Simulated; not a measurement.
```
Au
1.0
    -2.86519    0.00000    0.00000
     0.00000    4.96265    0.00000
     1.43260   -2.48133   -4.79058
Au
4
Cartesian
  -1.4326 4.1355 -1.1976
  0.0000 1.6542 -1.1976
  0.0000 -1.6542 -3.5929
  -1.4326 0.8271 -3.5929
```

Space group P6₃/mmc.

All numbers below come from an electronic-structure code, DFT PBEsol, scalar-relativistic, plane waves, PAW.

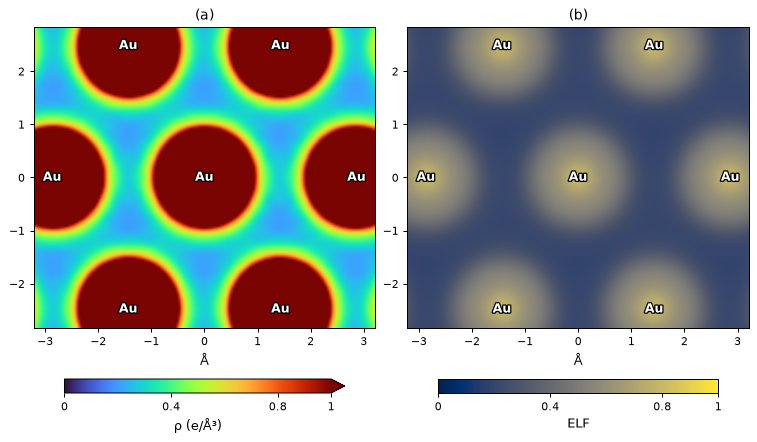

Au. (a) valence charge density (pseudo); (b) electron localisation function on the (001) plane of the calculation cell.

In a PAW calculation such maps are meaningful between the atoms, not at the nuclei.

**What do the fields say about this system?**

Atoms in the plane: Au.
Au–Au (2.87 Å): ρ is about 0.3 e/Å³ halfway; the ELF is about 0.20 at the midpoint (no shared electron pair shows on this line).
Between the atoms the lowest density in this plane is 0.21 e/Å³.
The features right at Au lie inside the PAW spheres, where the map follows smoothed inner orbitals and isn't to be read closely.

**Metal or insulator at this level of theory?**

It is gapless in this calculation (a metal or semimetal).

Run time: the PBEsol single point behind this (4 atoms in its input) needed 62 s on 2 threads of Intel Xeon 6975P-C (Granite Rapids), with a peak memory of 2.8 GiB. Launch command: `dft run input.yaml --threads 2 --pin off --max-ram 5120MiB --backend cpu --events-out ev --progress --plain --runs-dir out`. The host was shared, and the program was a development build.
